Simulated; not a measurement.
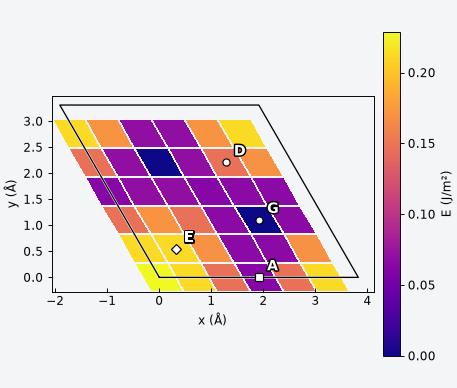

A bilayer of two SbAs sheets, the upper one turned by 180 degrees about the normal (4 atoms in the cell). 
- The upper layer of a bilayer is slid over the lower one; relaxed at each slide: the heights of all atoms; the origin of the map has Sb3 above As2.
- Places are given modulo a cell vector. The map is drawn in real space over the plane of the slide.
- The grid has 6 × 6 points; 10 points were computed and 26 follow by symmetry.
- All energies are given in J/m² relative to the lowest grid point.
- The relaxed layer distance jumps between some neighbouring points.
- All numbers below come from an electronic-structure code, DFT PBE+D3(BJ), scalar-relativistic, plane waves, PAW. Settings: cutoff 420 eV, k-mesh 9×9×1, gaussian smearing 0.05 eV, no spin polarisation.

In the figure: one coloured cell a grid point, the outline of one cell of the plane, lettered points.

Question: Rank the lettered points by energy, lowest first.

Answer: G (0.000 J/m²), A (0.063 J/m²), D (0.147 J/m²), E (0.212 J/m²).

The run behind this (4 atoms in its input) took 15 min on one thread of Intel Xeon Platinum 8488C (Sapphire Rapids). Command: `dft run input.yaml --threads 1 --pin off --max-ram 3072MiB --backend cpu --events-out ev --progress --plain --runs-dir out`. The host was shared, and the program was a development build.
